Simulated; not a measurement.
# Charge state −1 of H_i (bond centre, by O) in ZnO (P6_3mc)

One charge state (−1) of a hydrogen interstitial in ZnO (P6_3mc), run in a cell of 72 host atoms with 1 H put in.

Program: an electronic-structure code. Level of theory: plane-wave PAW DFT, r2SCAN; relaxation and single points of a defect supercell at fixed charge in a uniform background. Results are calculated unless marked as measured.

## Step 1: Starting point

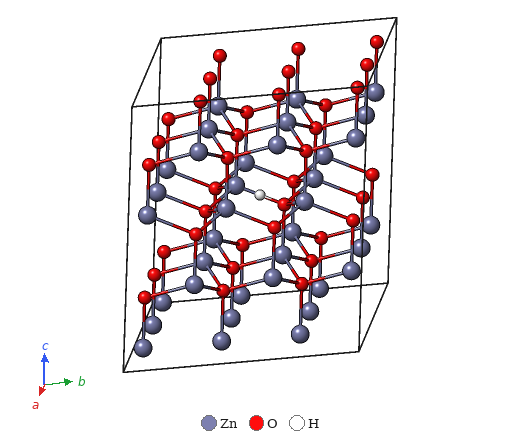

Start, viewed slightly off an axis; zinc blue, oxygen red, hydrogen white.

The cell holds 73 atoms: 36 Zn, 36 O and 1 H. Its edges and angles: a = 9.705 Å, b = 9.705 Å, c = 10.424 Å, α = 90.0°, β = 90.0°, γ = 120.0°. It derives from ZnO (space group P6_3mc). Nearest the centre at fractional (0.500, 0.333, 0.470): H73 at 0.00 Å, Zn30 at 0.99 Å, O35 at 0.99 Å, O32 at 2.47 Å, Zn33 at 2.47 Å, O27 at 2.49 Å, O3 at 2.49 Å, Zn62 at 2.49 Å. The cell carries charge −1.

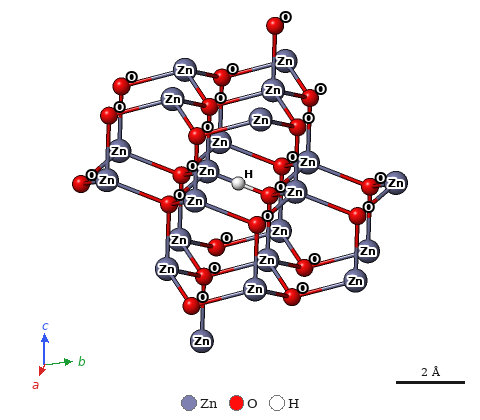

The atoms within 5 Å of the centre.

Screening for the image-charge correction: ε∞ = (5.30, 5.30, 5.34), ε0 = (10.07, 10.07, 10.93), from a response run on this crystal (DFPT, PBEsol) at that run's own cell.

The cell's shortest repeat is 9.7 Å.

## Step 2: Relaxation, r2SCAN

Random displacements of about 0.05 Å break the site symmetry at the start, so that the relaxation can reach a distorted minimum if there is one. Forces are taken at one point at (¼, ¼, ¼). The cell holds 1 electron more than the neutral one, with a uniform background that keeps it neutral on the whole.

Input file qm1.relax/input.yaml:

```yaml
crystal:
  lattice:
    - [9.70468648, 0.0, 0.0]
    - [-4.85234324, 8.40450503, 0.0]
    - [0.0, 0.0, 10.424417]
  atoms:
    - { symbol: Zn, position: [0.22222222, 0.11111111, 0.25020876] }
    - { symbol: Zn, position: [0.11111111, 0.22222222, 0.00020876] }
    - { symbol: O, position: [0.22222222, 0.11111111, 0.43994624] }
    - { symbol: O, position: [0.11111111, 0.22222222, 0.18994624] }
    - { symbol: Zn, position: [0.22222222, 0.11111111, 0.75020876] }
    - { symbol: Zn, position: [0.11111111, 0.22222222, 0.50020876] }
    - { symbol: O, position: [0.22222222, 0.11111111, 0.93994624] }
    - { symbol: O, position: [0.11111111, 0.22222222, 0.68994624] }
    - { symbol: Zn, position: [0.22222222, 0.44444444, 0.25020876] }
    - { symbol: Zn, position: [0.11111111, 0.55555556, 0.00020876] }
    - { symbol: O, position: [0.22222222, 0.44444444, 0.43994624] }
    - { symbol: O, position: [0.11111111, 0.55555556, 0.18994624] }
    - { symbol: Zn, position: [0.22222222, 0.44444444, 0.75020876] }
    - { symbol: Zn, position: [0.11111111, 0.55555556, 0.50020876] }
    - { symbol: O, position: [0.22222222, 0.44444444, 0.93994624] }
    - { symbol: O, position: [0.11111111, 0.55555556, 0.68994624] }
    - { symbol: Zn, position: [0.22222222, 0.77777778, 0.25020876] }
    - { symbol: Zn, position: [0.11111111, 0.88888889, 0.00020876] }
    - { symbol: O, position: [0.22222222, 0.77777778, 0.43994624] }
    - { symbol: O, position: [0.11111111, 0.88888889, 0.18994624] }
    - { symbol: Zn, position: [0.22222222, 0.77777778, 0.75020876] }
    - { symbol: Zn, position: [0.11111111, 0.88888889, 0.50020876] }
    - { symbol: O, position: [0.22222222, 0.77777778, 0.93994624] }
    - { symbol: O, position: [0.11111111, 0.88888889, 0.68994624] }
    - { symbol: Zn, position: [0.55555556, 0.11111111, 0.25020876] }
    - { symbol: Zn, position: [0.44444444, 0.22222222, 0.00020876] }
    - { symbol: O, position: [0.55555556, 0.11111111, 0.43994624] }
    - { symbol: O, position: [0.44444444, 0.22222222, 0.18994624] }
    - { symbol: Zn, position: [0.55555556, 0.11111111, 0.75020876] }
    - { symbol: Zn, position: [0.44444444, 0.22222222, 0.50020876] }
    - { symbol: O, position: [0.55555556, 0.11111111, 0.93994624] }
    - { symbol: O, position: [0.44444444, 0.22222222, 0.68994624] }
    - { symbol: Zn, position: [0.55555556, 0.44444444, 0.25020876] }
    - { symbol: Zn, position: [0.44444444, 0.55555556, 0.00020876] }
    - { symbol: O, position: [0.55555556, 0.44444444, 0.43994624] }
    - { symbol: O, position: [0.44444444, 0.55555556, 0.18994624] }
    - { symbol: Zn, position: [0.55555556, 0.44444444, 0.75020876] }
    - { symbol: Zn, position: [0.44444444, 0.55555556, 0.50020876] }
    - { symbol: O, position: [0.55555556, 0.44444444, 0.93994624] }
    - { symbol: O, position: [0.44444444, 0.55555556, 0.68994624] }
    - { symbol: Zn, position: [0.55555556, 0.77777778, 0.25020876] }
    - { symbol: Zn, position: [0.44444444, 0.88888889, 0.00020876] }
    - { symbol: O, position: [0.55555556, 0.77777778, 0.43994624] }
    - { symbol: O, position: [0.44444444, 0.88888889, 0.18994624] }
    - { symbol: Zn, position: [0.55555556, 0.77777778, 0.75020876] }
    - { symbol: Zn, position: [0.44444444, 0.88888889, 0.50020876] }
    - { symbol: O, position: [0.55555556, 0.77777778, 0.93994624] }
    - { symbol: O, position: [0.44444444, 0.88888889, 0.68994624] }
    - { symbol: Zn, position: [0.88888889, 0.11111111, 0.25020876] }
    - { symbol: Zn, position: [0.77777778, 0.22222222, 0.00020876] }
    - { symbol: O, position: [0.88888889, 0.11111111, 0.43994624] }
    - { symbol: O, position: [0.77777778, 0.22222222, 0.18994624] }
    - { symbol: Zn, position: [0.88888889, 0.11111111, 0.75020876] }
    - { symbol: Zn, position: [0.77777778, 0.22222222, 0.50020876] }
    - { symbol: O, position: [0.88888889, 0.11111111, 0.93994624] }
    - { symbol: O, position: [0.77777778, 0.22222222, 0.68994624] }
    - { symbol: Zn, position: [0.88888889, 0.44444444, 0.25020876] }
    - { symbol: Zn, position: [0.77777778, 0.55555556, 0.00020876] }
    - { symbol: O, position: [0.88888889, 0.44444444, 0.43994624] }
    - { symbol: O, position: [0.77777778, 0.55555556, 0.18994624] }
    - { symbol: Zn, position: [0.88888889, 0.44444444, 0.75020876] }
    - { symbol: Zn, position: [0.77777778, 0.55555556, 0.50020876] }
    - { symbol: O, position: [0.88888889, 0.44444444, 0.93994624] }
    - { symbol: O, position: [0.77777778, 0.55555556, 0.68994624] }
    - { symbol: Zn, position: [0.88888889, 0.77777778, 0.25020876] }
    - { symbol: Zn, position: [0.77777778, 0.88888889, 0.00020876] }
    - { symbol: O, position: [0.88888889, 0.77777778, 0.43994624] }
    - { symbol: O, position: [0.77777778, 0.88888889, 0.18994624] }
    - { symbol: Zn, position: [0.88888889, 0.77777778, 0.75020876] }
    - { symbol: Zn, position: [0.77777778, 0.88888889, 0.50020876] }
    - { symbol: O, position: [0.88888889, 0.77777778, 0.93994624] }
    - { symbol: O, position: [0.77777778, 0.88888889, 0.68994624] }
    - { symbol: H, position: [0.5, 0.333333, 0.470078] }
  host:
    repeats: [3, 3, 2]
    atoms:
      - { symbol: Zn, position: [0.66666667, 0.33333333, 0.50041752] }
      - { symbol: Zn, position: [0.33333333, 0.66666667, 0.00041752] }
      - { symbol: O, position: [0.66666667, 0.33333333, 0.87989248] }
      - { symbol: O, position: [0.33333333, 0.66666667, 0.37989248] }
total_charge: -1
basis:
  ecutwfc: 500
  xc_grid: 2
hamiltonian:
  xc: r2scan
  pseudopotentials: { kind: paw, paw: { folder: soft_1 } }
kpoints:
  mp_grid: { grid: [1, 1, 1], shift: [0.25, 0.25, 0.25] }
scf:
  occupations: { method: fixed }
  max_iter: 60
output:
  forces: true
  charged_corrections:
    epsilon: [5.3, 5.3, 5.34]
    static_epsilon: [10.07, 10.07, 10.93]
    defect_position: [0.5, 0.333333, 0.470078]
relax:
  f_tol: 0.02
  max_steps: 80
  random_displacement: { amplitude: 0.05, seed: 8940 }
checkpoint:
  write: "../qm1.relax.run"
  compress: false
  write_wavefunctions: true
  write_every: 100000
```

The run is started by

```console
$ dft run input.yaml --threads 8 --pin off --max-ram 15073MiB --backend cpu --events-out ev --progress --plain --runs-dir out
```

Numbers of over 12 decimals in the logs are rounded to 6 here.

The program printed:

```text
[... repeated set-up lines and file paths are left out, and long positions are rounded to six places ...]
Engine: dft, aarch64-unknown-linux-gnu
Pseudopotentials: kind: paw
Pseudopotential: Zn, paw, valence charge 12, recommended cutoff 500 eV (meta_gga), soft_1/Zn.paw
Pseudopotential: O, paw, valence charge 6, recommended cutoff 500 eV (meta_gga), soft_1/O.paw
Pseudopotential: H, paw, valence charge 1, recommended cutoff 500 eV (meta_gga), soft_1/H.paw
Functional definition: r2SCAN
  parameter k0 = 0.174
  parameter k1 = 0.065
  parameter a1 = 4.9479
  exchange = r2scan_x(k0 = k0, k1 = k1, a1 = a1)
  correlation = r2scan_c
Crystal: 73 atoms, lattice volume = 850.248 Å³
Basis set: ecut = 500 eV, 21561 PW (Γ), exchange–correlation on 144×144×160 points (8 copies of the dense FFT grid, shifted against one another)
Bands: 398, of which v1, the nominal top of the filled ones, is band 325 counted from 1 (324 counted from 0)
Symmetry: 1 space group operations
k-points: 1
Non-local potential: Zn, projectors of the file, l = 0: 2, l = 1: 2, l = 2: 3, l = 3: 1
Non-local potential: O, projectors of the file, l = 0: 2, l = 1: 2, l = 2: 1
Non-local potential: H, projectors of the file, l = 0: 2, l = 1: 1
PAW form: soft (Blöchl's): semilocal exchange-correlation on the pseudo side does not see the compensation charge
PAW frozen core: Zn, regenerated for the run's functional (the file was generated under x = pbe(κ = 0.804, μ = 0.219515), c = pbe(β = 0.066725))
PAW frozen core: O, regenerated for the run's functional (the file was generated under x = pbe(κ = 0.804, μ = 0.219515), c = pbe(β = 0.066725))
PAW one-centre angular grid: Zn, 590 points (default); XC on 160 Gauss nodes
PAW one-centre angular grid: O, 302 points (default); XC on 160 Gauss nodes
PAW one-centre angular grid: H, 302 points (default); XC on 160 Gauss nodes
Initial density: superposition of atomic densities (chi_scale 0.1, normalization cell, long waves kept (reshape's long-wave potential 0.07 eV rms))
Initial wavefunctions: pseudopotential atomic-orbital guess
Functional: x = r2scan, c = r2scan; τ floored in thin density (d = 2e-4 eV/Å³)
SCF iter   1: F=—  HF=-140231.460815 eV  |F-HF|=—  |Δ(HF+E_count)|=         —  Δρ=1.17e-1  dr2=6.15e1  dr2_τ=1.65e0  ethr=3.10e-3  ⟨swp⟩=5.0  Hψ=1663  notcnv=0  defer=71
preconditioner: auto → Resta (q_TF=auto, 2.609 Å⁻¹)  ε∞=5.8  [insulator: Δε(μ)=0.843 eV  Ē_g=14.887 eV  n_scr=242 (ndim 8)  ℏωp=32.5 eV  f_vac=0.000  ε∞_Penn≈5.8]
SCF iter   2: F=—  HF=-140217.287928 eV  |F-HF|=—  |Δ(HF+E_count)|=    1.42e1  Δρ=2.93e-2  dr2=5.99e0  dr2_τ=3.05e-1  ethr=3.10e-3  ⟨swp⟩=3.0  Hψ=1016  notcnv=0  defer=71
SCF iter   3: F=—  HF=-140216.716509 eV  |F-HF|=—  |Δ(HF+E_count)|=   5.71e-1  Δρ=2.04e-2  dr2=2.76e0  dr2_τ=6.80e-2  ethr=9.21e-4  ⟨swp⟩=2.0  Hψ=621  notcnv=0  defer=71
SCF iter   4: F=—  HF=-140216.730639 eV  |F-HF|=—  |Δ(HF+E_count)|=   1.41e-2  Δρ=7.73e-3  dr2=2.38e-1  dr2_τ=1.11e-2  ethr=4.24e-4  ⟨swp⟩=3.0  Hψ=836  notcnv=0  defer=71
SCF iter   5: F=—  HF=-140216.909043 eV  |F-HF|=—  |Δ(HF+E_count)|=   1.78e-1  Δρ=4.06e-3  dr2=1.19e-1  dr2_τ=9.63e-3  ethr=3.67e-5  ⟨swp⟩=3.0  Hψ=1051  notcnv=0  defer=71
SCF iter   6: F=—  HF=-140216.873075 eV  |F-HF|=—  |Δ(HF+E_count)|=   3.60e-2  Δρ=1.35e-3  dr2=9.16e-3  dr2_τ=1.50e-4  ethr=1.82e-5  ⟨swp⟩=3.0  Hψ=947  notcnv=0  defer=71
SCF iter   7: F=—  HF=-140216.876121 eV  |F-HF|=—  |Δ(HF+E_count)|=   3.05e-3  Δρ=5.80e-4  dr2=1.71e-3  dr2_τ=1.22e-4  ethr=1.41e-6  ⟨swp⟩=3.0  Hψ=808  notcnv=0  defer=71
SCF iter   8: F=—  HF=-140216.875759 eV  |F-HF|=—  |Δ(HF+E_count)|=   3.62e-4  Δρ=2.46e-4  dr2=3.14e-4  dr2_τ=1.01e-5  ethr=2.63e-7  ⟨swp⟩=3.0  Hψ=842  notcnv=0  defer=71
SCF iter   9: F=—  HF=-140216.875752 eV  |F-HF|=—  |Δ(HF+E_count)|=   6.26e-6  Δρ=6.62e-5  dr2=2.96e-5  dr2_τ=2.84e-6  ethr=4.84e-8  ⟨swp⟩=3.0  Hψ=661  notcnv=0  defer=71
SCF iter  10: F=-140216.875747 eV  HF=-140216.875751 eV  |F-HF|=4.44e-6  |Δ(HF+E_count)|=   1.50e-6  Δρ=3.48e-5  dr2=8.33e-6  dr2_τ=7.89e-7  ethr=1.54e-9  ⟨swp⟩=5.0  Hψ=1666  notcnv=0
SCF 1 converged in 10 iterations: F = -140216.875747 eV  dr2 = 8.33e-6
  greatest PAW one-centre occupation: 0.989 electrons in one spin orbital (limit 2), on the Zn atom at site 29 (counted from 0), in its partial waves of l = 2
relax step   1: F+E_penalty+E_count = -140216.87574653 eV  Δ(F+E_penalty+E_count) = +0.000e0 eV  max|allowed force component| = 2.096e1 eV/Å  Δτ_max = 0.0000 Å  (10 SCF iters, dr2 threshold 1.00e-5 eV, accepted)
[... the SCF cycles and remarks between the steps are left out from here to the last step ...]
relax step   2: F+E_penalty+E_count = -140220.02003702 eV  Δ(F+E_penalty+E_count) = -3.144e0 eV  max|allowed force component| = 1.017e1 eV/Å  Δτ_max = 0.1034 Å  (6 SCF iters, dr2 threshold 1.00e-4 eV, accepted)
relax step   3: F+E_penalty+E_count = -140221.56076701 eV  Δ(F+E_penalty+E_count) = -1.541e0 eV  max|allowed force component| = 5.449e0 eV/Å  Δτ_max = 0.2000 Å  (8 SCF iters, dr2 threshold 1.00e-4 eV, accepted)
relax step   4: F+E_penalty+E_count = -140222.27715206 eV  Δ(F+E_penalty+E_count) = -7.164e-1 eV  max|allowed force component| = 2.569e0 eV/Å  Δτ_max = 0.2000 Å  (6 SCF iters, dr2 threshold 1.00e-4 eV, accepted)
relax step   5: F+E_penalty+E_count = -140222.59766034 eV  Δ(F+E_penalty+E_count) = -3.205e-1 eV  max|allowed force component| = 4.347e-1 eV/Å  Δτ_max = 0.1825 Å  (6 SCF iters, dr2 threshold 1.00e-4 eV, accepted)
relax step   6: F+E_penalty+E_count = -140222.68327366 eV  Δ(F+E_penalty+E_count) = -8.561e-2 eV  max|allowed force component| = 2.767e-1 eV/Å  Δτ_max = 0.2000 Å  (8 SCF iters, dr2 threshold 1.18e-5 eV, accepted)
relax step   7: F+E_penalty+E_count = -140222.70966956 eV  Δ(F+E_penalty+E_count) = -2.640e-2 eV  max|allowed force component| = 2.523e-1 eV/Å  Δτ_max = 0.1930 Å  (8 SCF iters, dr2 threshold 4.79e-6 eV, accepted)
relax step   8: F+E_penalty+E_count = -140222.70290544 eV  Δ(F+E_penalty+E_count) = +6.764e-3 eV  max|allowed force component| = 3.175e-1 eV/Å  Δτ_max = 0.1253 Å  (7 SCF iters, dr2 threshold 2.58e-5 eV, rejected (line search))
relax step   9: F+E_penalty+E_count = -140222.72456934 eV  Δ(F+E_penalty+E_count) = -1.490e-2 eV  max|allowed force component| = 2.028e-1 eV/Å  Δτ_max = 0.0626 Å  (9 SCF iters, accepted)
relax step  10: F+E_penalty+E_count = -140222.72153708 eV  Δ(F+E_penalty+E_count) = +3.032e-3 eV  max|allowed force component| = 5.972e-1 eV/Å  Δτ_max = 0.0218 Å  (4 SCF iters, dr2 threshold 2.66e-5 eV, rejected (line search))
SCF iter   1: F=—  HF=-140222.724190 eV  |F-HF|=—  |Δ(HF+E_count)|=         —  Δρ=6.33e-4  dr2=1.72e-3  dr2_τ=4.72e-3  ethr=2.07e-6  ⟨swp⟩=5.0  Hψ=1226  notcnv=0  defer=71
SCF iter   2: F=—  HF=-140222.724913 eV  |F-HF|=—  |Δ(HF+E_count)|=   7.23e-4  Δρ=2.69e-4  dr2=2.01e-4  dr2_τ=3.91e-5  ethr=2.64e-7  ⟨swp⟩=3.0  Hψ=762  notcnv=0  defer=71
SCF iter   3: F=—  HF=-140222.724952 eV  |F-HF|=—  |Δ(HF+E_count)|=   3.89e-5  Δρ=1.08e-4  dr2=3.62e-5  dr2_τ=3.94e-6  ethr=3.10e-8  ⟨swp⟩=3.0  Hψ=656  notcnv=0  defer=68
SCF iter   4: F=—  HF=-140222.725659 eV  |F-HF|=—  |Δ(HF+E_count)|=   7.07e-4  Δρ=2.10e-5  dr2=2.94e-6  dr2_τ=1.49e-7  ethr=5.57e-9  ⟨swp⟩=3.0  Hψ=656  notcnv=0  defer=68
SCF iter   5: F=—  HF=-140222.725659 eV  |F-HF|=—  |Δ(HF+E_count)|=   4.81e-7  Δρ=9.15e-6  dr2=8.14e-7  dr2_τ=2.23e-8  ethr=4.53e-10  ⟨swp⟩=3.0  Hψ=831  notcnv=0  defer=68
SCF iter   6: F=—  HF=-140222.725659 eV  |F-HF|=—  |Δ(HF+E_count)|=   7.56e-8  Δρ=4.50e-6  dr2=1.98e-7  dr2_τ=1.16e-8  ethr=1.25e-10  ⟨swp⟩=3.0  Hψ=656  notcnv=0  defer=68
SCF iter   7: F=-140222.725659 eV  HF=-140222.725659 eV  |F-HF|=6.40e-9  |Δ(HF+E_count)|=   6.90e-9  Δρ=1.27e-6  dr2=2.04e-8  dr2_τ=7.97e-10  ethr=1.54e-11  ⟨swp⟩=4.0  Hψ=1341  notcnv=0
SCF 11 converged in 7 iterations: F = -140222.725659 eV  dr2 = 2.04e-8
relax step  11: F+E_penalty+E_count = -140222.72565868 eV  Δ(F+E_penalty+E_count) = -1.089e-3 eV  max|allowed force component| = 1.132e-2 eV/Å  Δτ_max = 0.0104 Å  (7 SCF iters, accepted)
NSCF: frozen V_eff on 1 k-points
the band table was solved once a step of the walk had ended and its energy, with any forces and stress, was formed, with the checks that follow a solve (1514 applications of the Hamiltonian). They found nothing against the state; [...]
iter 1 solved again at ethr=3.13e-12 eV; its pass at ethr=3.10e-3 eV (dr2=2.04e-8 eV) is discarded
SCF iter   1: F=—  HF=-140222.725659 eV  |F-HF|=—  |Δ(HF+E_count)|=         —  Δρ=1.27e-6  dr2=2.03e-8  dr2_τ=7.96e-10  ethr=3.13e-12  ⟨swp⟩=3.0  Hψ=1430  notcnv=0
SCF iter   2: F=-140222.725659 eV  HF=-140222.725659 eV  |F-HF|=2.12e-9  |Δ(HF+E_count)|=  3.78e-10  Δρ=7.78e-7  dr2=9.74e-9  dr2_τ=1.34e-10  ethr=3.13e-12  ⟨swp⟩=3.0  Hψ=1052  notcnv=0
SCF 12 converged in 2 iterations: F = -140222.725659 eV  dr2 = 9.74e-9
NSCF: frozen V_eff on 1 k-points
the band table was solved once a step of the walk had ended and its energy, with any forces and stress, was formed, with the checks that follow a solve (1118 applications of the Hamiltonian). They found nothing against the state; [...]
SCF converged after 2 iterations
Free energy (F): -140222.725659 eV
Harris-Foulkes:  -140222.725659 eV  (|F-HF|=2.12e-9)
Internal energy: -140222.725659 eV  (E = F + TS)
E sigma→0 (E₀):  -140222.725659 eV
Fermi energy:    9.462855 eV
--- Per-component energies (eV) ---
  E_band       = 861.347441
  E_kinetic    = 11382.293509
  E_local      = -80249.944034  (includes V_loc(G=0)·N_el)
  E_nonlocal   = 31813.672117
  E_hartree    = 30287.420269
  E_xc         = -5068.385790
  E_vxc        = -5519.782490  (∫ρ·V_xc dr)
  E_paw        = -75005.761740  (= ΣΔE_a)
  E_vpaw       = -17464.930378  (= ΣTr[D̂ρ^β])
  E_aug_tail   = 0.011606  (compensation charges beyond the density's cutoff)
  E_vtau       = 325.187716  (kinetic-family band-sum trace: ∫τ·v_τ [+ j·A + Jᵃ·Aᵃ] dr)
  E_ewald      = -53374.307509
  E_core_change = -7.724088  (= ΣΔE_core)
  E_smearing   = -0.000000  (= −TS)
  E_closure    = -0.000000  (closes the sum)
  E_deformation_potential = -14.165285  (in the stress; not in F)
  Σ components = -140222.725659   (vs F -140222.725659, Δ=0.00e0)
--- Forces (eV/Å), atoms counted from 1 ---
  atom   1  Zn    -0.00017208    -0.00074893    -0.00283995
  atom   2  Zn    -0.00112763     0.00182254    -0.00053689
  atom   3  O      0.00455497    -0.00159582     0.00553045
  [... 23 atoms left out ...]
  atom  27  O     -0.00402498    -0.00166203     0.00368899
  [... 2 atoms left out ...]
  atom  30  Zn    -0.00066519    -0.00014556    -0.00156592
  [... 1 atom left out ...]
  atom  32  O     -0.00032449     0.00007062    -0.00642770
  atom  33  Zn     0.00028364     0.00338824    -0.00225037
  [... 1 atom left out ...]
  atom  35  O     -0.00112545    -0.00493461     0.01016132
  [... 1 atom left out ...]
  atom  37  Zn     0.00058572     0.00035684     0.00223644
  atom  38  Zn    -0.00081728     0.00464519     0.00034003
  [... 23 atoms left out ...]
  atom  62  Zn     0.00197580     0.00300851     0.00147811
  [... 10 atoms left out ...]
  atom  73  H      0.00060019     0.00334022    -0.01133172
  max |Σ_I F_I| component: 3.24e-3 eV/Å
--- Charged-cell corrections in eV (Makov–Payne, q = -1.000 e, ε = [10.070, 10.070, 10.930]) ---
  F (periodic)     = -140222.725659  (uncorrected; the corrections below are reported, never added to it)
  E_corr1          = +0.209311  (monopole, q²α_M/2ε̄L, of the cell on which ε is isotropic)
  F Makov-Payne    = -140222.516347  (F + E_corr1; no measured alignment; for a localised charge, not one spread in a band: unchecked)
  no potential alignment in this run, which stands beside a crystal: run the host's input off dft write-host-input, and read the two finished runs by dft place-levels (neither reads a slab, a wire or a sheet, whose cell leaves a vacuum)
--- Band table (eV) ---
  k-point 0: bands = ["-14.0625", "-12.1129", "-12.0015", "-11.9578", [... 390 left out ...] "17.8123", "17.8409", "17.8633", "18.0631"]
--- Relaxed structure (11 steps of the walk, 9 accepted, 0 SCFs on fresh bases) ---
  F+E_penalty+E_count = -140222.72565868 eV   max|allowed force component| = 1.132e-2 eV/Å
  atoms:
    - { symbol: Zn, position: [0.225067, 0.114147, 0.249445] }
    - { symbol: Zn, position: [0.111057, 0.223879, 0.002550] }
    - { symbol: O, position: [0.219294, 0.107578, 0.440085] }
    [... 23 atoms left out ...]
    - { symbol: O, position: [0.556657, 0.108084, 0.440516] }
    [... 2 atoms left out ...]
    - { symbol: Zn, position: [0.405509, 0.143676, 0.529598] }
    [... 1 atom left out ...]
    - { symbol: O, position: [0.442111, 0.217827, 0.701399] }
    - { symbol: Zn, position: [0.560988, 0.454442, 0.228965] }
    [... 1 atom left out ...]
    - { symbol: O, position: [0.569684, 0.469057, 0.426840] }
    [... 1 atom left out ...]
    - { symbol: Zn, position: [0.555568, 0.444423, 0.751296] }
    - { symbol: Zn, position: [0.439682, 0.560259, 0.503160] }
    [... 23 atoms left out ...]
    - { symbol: Zn, position: [0.790330, 0.561050, 0.503740] }
    [... 10 atoms left out ...]
    - { symbol: H, position: [0.513161, 0.354864, 0.439249] }
```

It took 4 min on 8 threads of Arm Neoverse V1, shared host; peak memory 3 GiB.

(Part 1 of 2 ends here.)

[Logs are printed without paths, hosts, clocks, repeated set-up lines and the standing remarks that a program may print on its own settings, such as how far it seeks lower states.]

[Hosts, paths, dates, database ids (printed as entryN), source tags and the programs' standing remarks are cut or masked in the printed files.]

[A defect's name tells the site on which it was built; relaxed atoms can leave that site.]

[For some hosts the program warned that the k-mesh of the response run may be too coarse for force constants and the static dielectric constant; such warnings are not shown here.]
